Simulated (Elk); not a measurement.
# Collinear magnetic orders of MnGe with Elk, part 2 of 2

Aim: find out whether MnGe carries moments, and which collinear order costs least.

Elk 11.2.3 (patched build); PBE; all-electron APW+lo, Dirac cores, scalar-relativistic bands.

So far. Step 2 (Order 1, typed as ferro ++++): After 21 cycles the largest moment stands at 2.07 μB.

## Step 3: Order 2, typed as antiferro ++--

An opposed order shows whether the pairs that it reverses prefer unlike signs.

Input file elk.in:

```
tasks
  0

xctype
  20

rgkmax
  7.0

nempty
  8

swidth
  0.001837

reducebf
  0.5

epsengy
  1e-05

maxscl
  100

lmaxi
  3

spinpol
  .true.

sppath
  './'

avec
  8.92896172142 0.00000000000 0.00000000000
  0.00000000000 8.92896172142 0.00000000000
  0.00000000000 0.00000000000 8.92896172142

atoms
  2
  'Mn.in'
  4
  0.6371118200 0.1371118200 0.3628881800   0.000000 0.000000 -0.175000
  0.1371118200 0.3628881800 0.6371118200   0.000000 0.000000 -0.175000
  0.3628881800 0.6371118200 0.1371118200   0.000000 0.000000 0.175000
  0.8628881800 0.8628881800 0.8628881800   0.000000 0.000000 0.175000
  'Ge.in'
  4
  0.3423633700 0.8423633700 0.6576366300   0.000000 0.000000 0.000000
  0.8423633700 0.6576366300 0.3423633700   0.000000 0.000000 0.000000
  0.6576366300 0.3423633700 0.8423633700   0.000000 0.000000 0.000000
  0.1576366300 0.1576366300 0.1576366300   0.000000 0.000000 0.000000

ngridk
  8 8 8
```

Command:

```console
> OMP_NUM_THREADS=16 elk
```

Numbers of over 12 decimals in the logs are rounded to 6 here.

Log:

```text
Warning(init1): few empty states an atom for a second variation :    8.000000000
 they are its basis, with spin, DFT+U, afieldc (12 by default), in Hartree-Fock and RDMFT; 30 and more for pressures
Warning(gndstate): core states of species 2 leak from the muffin-tin :   0.7738593985E-03

--- INFO.OUT ---
┌─────────────────────────┐
│ Elk code version 11.2.3 │
└─────────────────────────┘

All units are atomic (Hartree, Bohr, etc.)

┌─────────────────────────────────────────────────┐
│ Ground-state run starting from atomic densities │
└─────────────────────────────────────────────────┘

Lattice vectors :
   8.928961721       0.000000000       0.000000000
   0.000000000       8.928961721       0.000000000
   0.000000000       0.000000000       8.928961721

Species : 1 (Mn)
 parameters loaded from : Mn.in
 name : manganese
 nuclear charge    :   -25.00000000
 electronic charge :    25.00000000
 atomic mass :    100145.9370
 muffin-tin radius :    2.254203603
 number of radial points in muffin-tin :    993
 inner part over the whole radius :   0.9982042387E-02
 number on inner part of muffin-tin    :    699
 approximate nuclear radius :   0.7074591925E-04
 number of mesh points to nuclear radius :    331
 atomic positions (lattice), magnetic fields (Cartesian) :
  1 :   0.00000000  0.00000000  0.00000000    0.00000000  0.00000000 -0.17500000
  2 :   0.50000000  0.22577636  0.27422364    0.00000000  0.00000000 -0.17500000
  3 :   0.72577636  0.50000000  0.77422364    0.00000000  0.00000000  0.17500000
  4 :   0.22577636  0.72577636  0.50000000    0.00000000  0.00000000  0.17500000

Species : 2 (Ge)
 parameters loaded from : Ge.in
 name : germanium
 nuclear charge    :   -32.00000000
 electronic charge :    32.00000000
 atomic mass :    132414.6196
 muffin-tin radius :    2.254203603
 number of radial points in muffin-tin :    993
 inner part over the whole radius :   0.9932329854E-02
 number on inner part of muffin-tin    :    701
 approximate nuclear radius :   0.7637961215E-04
 number of mesh points to nuclear radius :    341
 atomic positions (lattice), magnetic fields (Cartesian) :
  1 :   0.70525155  0.70525155  0.29474845    0.00000000  0.00000000  0.00000000
  2 :   0.20525155  0.52052481  0.97947519    0.00000000  0.00000000  0.00000000
  3 :   0.02052481  0.20525155  0.47947519    0.00000000  0.00000000  0.00000000
  4 :   0.52052481  0.02052481  0.79474845    0.00000000  0.00000000  0.00000000

Total number of atoms per unit cell :    8
Total muffin-tin volume :    383.8468802
 ratio of muffin-tin to unit cell volume :   0.5392065159

Spin treatment :
 spin-polarised
 global magnetic field (Cartesian) :    0.000000000       0.000000000       0.000000000
 collinear magnetisation in z-direction

Number of Bravais lattice symmetries :   48
Number of crystal symmetries         :    4
Crystal has no inversion symmetry
Complex Hermitian eigensolver will be used

k-point grid :      8     8     8
k-point offset :    0.000000000       0.000000000       0.000000000
k-point set is reduced with full crystal symmetry group
Total number of k-points :      152

Muffin-tin radius times maximum |G+k| :    7.000000000
 using average radius
Maximum |G+k| for APW functions       :    3.105309561
Maximum (1/2)|G+k|²                   :    4.821473734
Maximum |G| for potential and density :    12.00000000
Constant for pseudocharge density :    7
 order of it for each species :   14  14
 order of it for pair densities of each species (exact exchange by exxq0 0: 14) :   10  10
Radial integration step length :    1

G-vector grid sizes :     35    35    35
Number of G-vectors :    20719

Maximum angular momentum used for
 APW functions            :    8
 outer part of muffin-tin :    6
 inner part of muffin-tin :    3

Number of empty states         :     64
Total number of valence states :    246
Total number of core states    :    112

Third-order local-orbitals added for an l without core states : T
Total number of local-orbitals :    172

Exchange-correlation functional :     20     0     0
 Perdew-Burke-Ernzerhof, Phys. Rev. Lett. 77, 3865 (1996)
 gradient requirement :    1
 generalised gradient approximation (GGA)

Smearing type :    3
 Fermi-Dirac
Smearing width :   0.1837000000E-02
Effective electronic temperature (K) :    580.0787206

Mixing type :    3
 Broyden mixing, J. Phys. A: Math. Gen. 17, L317 (1984)

Kohn-Sham potential initialised from atomic data

┌──────────────────────────────┐
│ Self-consistent loop started │
└──────────────────────────────┘

┌─────────────────┐
│ Loop number : 1 │
└─────────────────┘

Energies :
 Fermi                       :     0.245024
 sum of occupied eigenvalues :     -7517.9041988192
 electron kinetic            :      13262.892690311
 core electron kinetic       :      12161.403351922
 Coulomb                     :     -25766.704489912
 Coulomb potential           :     -20077.888454244
 nuclear-nuclear             :     -2108.2719267326
 electron-nuclear            :     -27305.536830452
 Hartree                     :      3647.1042672723
 Madelung                    :     -15727.760262790
 xc potential                :     -702.50810034481
 xc effective B-field        :    -0.346463
 external B-field            :      0.000000
 exchange                    :     -517.70852656686
 correlation                 :     -10.957178937375
 electron entropic           :    -0.19094860384581E-02
 total energy                :     -13032.479414592
 (external B-field energy excluded from total)

Density of states at Fermi energy :    165.9800528
 (states/Hartree/unit cell)

Estimated indirect band gap :   0.1378082291E-03
 from k-point 96 to k-point 116
Estimated direct band gap   :   0.1253487585E-02
 at k-point 116

Charges :
 core                        :    112.0000000
 valence                     :    116.0000000
 interstitial                :    11.96963631
 muffin-tins (core leakage)
  species : 1 (Mn)
   atom 1                    :    23.86441037     ( -0.2210682570E-06)
   atom 2                    :    23.86441037     ( -0.2210682570E-06)
   atom 3                    :    23.86441037     ( -0.2210682570E-06)
   atom 4                    :    23.86441037     ( -0.2210682570E-06)
  species : 2 (Ge)
   atom 1                    :    30.14318055     (  0.8165719440E-03)
   atom 2                    :    30.14318055     (  0.8165719440E-03)
   atom 3                    :    30.14318055     (  0.8165719440E-03)
   atom 4                    :    30.14318055     (  0.8165719440E-03)
 total in muffin-tins        :    216.0303637
 total calculated charge     :    227.9962214
 total charge                :    228.0000000
 error                       :   0.3778622222E-02

Moments :
 interstitial                :   0.2738199260E-15
 muffin-tins
  species : 1 (Mn)
   atom 1                    :    2.121303203
   atom 2                    :    2.121303203
   atom 3                    :   -2.121303203
   atom 4                    :   -2.121303203
  species : 2 (Ge)
   atom 1                    :   0.1947569262E-02
   atom 2                    :   0.1947569262E-02
   atom 3                    :  -0.1947569262E-02
   atom 4                    :  -0.1947569262E-02
 total in muffin-tins        :    0.000000000
 total moment                :   0.2738199260E-15

[... earlier loops left out ...]

┌──────────────────┐
│ Loop number : 23 │
└──────────────────┘

Energies :
 Fermi                       :     0.367846
 sum of occupied eigenvalues :     -7497.7564213590
 electron kinetic            :      13266.463337089
 core electron kinetic       :      12161.093507842
 Coulomb                     :     -25768.846170802
 Coulomb potential           :     -20077.289387829
 nuclear-nuclear             :     -2108.2719267326
 electron-nuclear            :     -27310.033641569
 Hartree                     :      3649.4593975004
 Madelung                    :     -15730.201476887
 xc potential                :     -686.70832116868
 xc effective B-field        :    -0.222049
 external B-field            :      0.000000
 exchange                    :     -517.64304583682
 correlation                 :     -10.962679070015
 electron entropic           :    -0.24429811488437E-02
 total energy                :     -13030.991001601
 (external B-field energy excluded from total)

Density of states at Fermi energy :    216.3799739
 (states/Hartree/unit cell)

Estimated indirect band gap :   0.4584220635E-04
 from k-point 126 to k-point 133
Estimated direct band gap   :   0.1220435407E-02
 at k-point 99

Charges :
 core                        :    112.0000000
 valence                     :    116.0000000
 interstitial                :    12.03976576
 muffin-tins (core leakage)
  species : 1 (Mn)
   atom 1                    :    23.67004880     ( -0.2210684045E-06)
   atom 2                    :    23.67004880     ( -0.2210684045E-06)
   atom 3                    :    23.67004880     ( -0.2210684045E-06)
   atom 4                    :    23.67004880     ( -0.2210684045E-06)
  species : 2 (Ge)
   atom 1                    :    30.32000976     (  0.7738593985E-03)
   atom 2                    :    30.32000976     (  0.7738593985E-03)
   atom 3                    :    30.32000976     (  0.7738593985E-03)
   atom 4                    :    30.32000976     (  0.7738593985E-03)
 total in muffin-tins        :    215.9602342
 total calculated charge     :    227.9964941
 total charge                :    228.0000000
 error                       :   0.3505859369E-02

Moments :
 interstitial                :   0.6580261410E-16
 muffin-tins
  species : 1 (Mn)
   atom 1                    :    1.682735583
   atom 2                    :    1.682735583
   atom 3                    :   -1.682735583
   atom 4                    :   -1.682735583
  species : 2 (Ge)
   atom 1                    :   0.3601286679E-02
   atom 2                    :   0.3601286679E-02
   atom 3                    :  -0.3601286679E-02
   atom 4                    :  -0.3601286679E-02
 total in muffin-tins        :    0.000000000
 total moment                :   0.6580261410E-16

┌──────────────────────────────┐
│ Self-consistent loop stopped │
└──────────────────────────────┘

Warning : core states of species 2 leak from the muffin-tin :   0.7738593985E-03

Wrote STATE.OUT
```

It took 17 min on 16 threads of Arm Neoverse V1, shared host; peak memory 2.5 GiB; 4.3 h of CPU time.

Spin moment in the muffin-tin sphere by atom:

| atom | spin moment in the muffin-tin sphere (μB) |
| --- | --- |
| Mn1 | 1.68 |
| Mn2 | 1.68 |
| Mn3 | -1.68 |
| Mn4 | -1.68 |
| Ge5 | 0.00 |
| Ge6 | 0.00 |
| Ge7 | 0.00 |
| Ge8 | 0.00 |

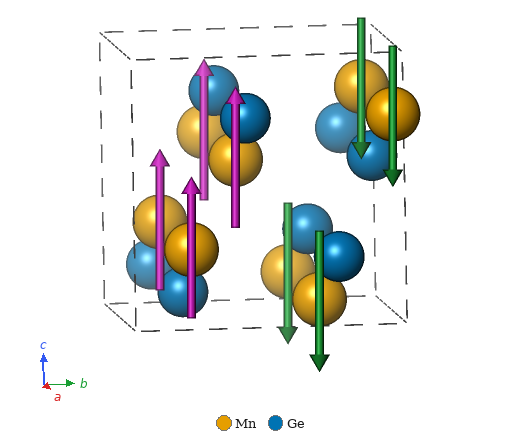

Spin moment in the muffin-tin sphere as arrows, the longest 1.68 μB. Up and down stand for the sign. Arrows give size and sign along the axis of quantisation, drawn up and down the page. The two directions have two colours. 2×1×1 cells are drawn.

Read from the output:

| Quantity | Value |
| --- | --- |
| density of states at the Fermi level | 7.952 states/eV/cell |
| moment between the spheres | 0 μB |
| magnetization | 0 μB |
| final state | antiferromagnetic |

It lies 88.1 meV a seeded atom over the first start, and its largest moment is 1.68 μB against 2.07 μB.

## Step 4: Start 3: no spin polarisation

A run without seeds gives the energy of the state without moments.

elk.in: that of step 3 with these lines changed.

```diff
@@ -15,5 +15,2 @@
 
-reducebf
-  0.5
-
 epsengy
@@ -26,5 +23,2 @@
   3
-
-spinpol
-  .true.
 
@@ -42,6 +36,6 @@
   4
-  0.6371118200 0.1371118200 0.3628881800   0.000000 0.000000 -0.175000
-  0.1371118200 0.3628881800 0.6371118200   0.000000 0.000000 -0.175000
-  0.3628881800 0.6371118200 0.1371118200   0.000000 0.000000 0.175000
-  0.8628881800 0.8628881800 0.8628881800   0.000000 0.000000 0.175000
+  0.6371118200 0.1371118200 0.3628881800   0.000000 0.000000 0.000000
+  0.1371118200 0.3628881800 0.6371118200   0.000000 0.000000 0.000000
+  0.3628881800 0.6371118200 0.1371118200   0.000000 0.000000 0.000000
+  0.8628881800 0.8628881800 0.8628881800   0.000000 0.000000 0.000000
   'Ge.in'
```

Command:

```console
> OMP_NUM_THREADS=16 elk
```

Log:

```text
Warning(gndstate): core states of species 2 leak from the muffin-tin :   0.7725470094E-03

--- INFO.OUT ---
┌─────────────────────────┐
│ Elk code version 11.2.3 │
└─────────────────────────┘

All units are atomic (Hartree, Bohr, etc.)

┌─────────────────────────────────────────────────┐
│ Ground-state run starting from atomic densities │
└─────────────────────────────────────────────────┘

Lattice vectors :
   8.928961721       0.000000000       0.000000000
   0.000000000       8.928961721       0.000000000
[...]
atom 2                    :    30.30579676     (  0.7725470094E-03)
   atom 3                    :    30.30579676     (  0.7725470094E-03)
   atom 4                    :    30.30579676     (  0.7725470094E-03)
 total in muffin-tins        :    215.9180078
 total calculated charge     :    227.9966408
 total charge                :    228.0000000
 error                       :   0.3359192515E-02

┌──────────────────────────────┐
│ Self-consistent loop stopped │
└──────────────────────────────┘

Warning : core states of species 2 leak from the muffin-tin :   0.7725470094E-03

Wrote STATE.OUT

[key lines of the parts left out:]
total energy                :     -13030.981569747
```

Wall time 42 s (16 threads); peak memory 0.69 GiB.

Numbers from this step:

| Property | Result |
| --- | --- |
| density of states at the Fermi level | 12.16 states/eV/cell |
| final state | non-magnetic (no spin polarisation) |

It lies 152 meV a seeded atom over the first start.

## Step 5: The states side by side

These are free energies at a smearing of 0.05 eV, so its entropy term is in the differences. They are divided by the number of seeded atoms, so that cells of unlike size compare.

Orders:

| start | final state | typed order kept | energy over the lowest (meV a seeded atom) | largest sphere moment (μB) | net moment (μB a primitive cell) | DOS at the Fermi level (states/eV a primitive cell) | mesh matched | CPU time (s) |
| --- | --- | --- | --- | --- | --- | --- | --- | --- |
| ferro ++++ | ferromagnetic | yes | 0 | 2.065 | 7.769 | 4.094 | yes | 5410 |
| antiferro ++-- | antiferromagnetic | yes | 88.1 | 1.683 | 0 | 7.952 | yes | 15353 |
| no spin polarisation | non-magnetic | - | 152.3 | 0 | 0 | 12.16 | yes | 601.5 |

## Step 6: Outcome

| Item | Value |
| --- | --- |
| lowest state found | ferromagnetic (typed ferro ++++) |
| largest site moment | 2.07 μB |
| next state | antiferromagnetic, 88.1 meV a seeded atom higher |
| energy gained by spin polarisation | 152 meV a seeded atom |

**Reading.** The lowest state found is ferromagnetic, reached from the start ferro ++++, with moments up to 2.07 μB. The next state costs 88 meV a seeded atom. This is the lowest of 3 finished starts, no proof of the ground state. Computed site moments are spin alone, inside the muffin-tin sphere; measured ones also hold the orbital part and what lies outside the sphere, and fluctuations can lower them.

Calculation against experiment:

| quantity | measured | PBE |
| --- | --- | --- |
| moment (Mn) (μB) | 1.83 | 2.07 (+12.9 %) |

Measured values from arxiv:1602.01756 (2016).

How well it matches: The moment is off by +12.9 %. No cell relaxation is part of this session.

[Logs and program files are shortened in this print: banners, set-up blocks, solver, clock and traceback lines can be left out without a mark of their own.]

[Logs are printed without paths, hosts, clocks, repeated set-up lines and the standing remarks that a program may print on its own settings, such as how far it seeks lower states.]

[Hosts, paths, dates, database ids (printed as entryN), source tags and the programs' standing remarks are cut or masked in the printed files.]

[Where a cell is said to come from a database of computed structures, the database is the Materials Project.]
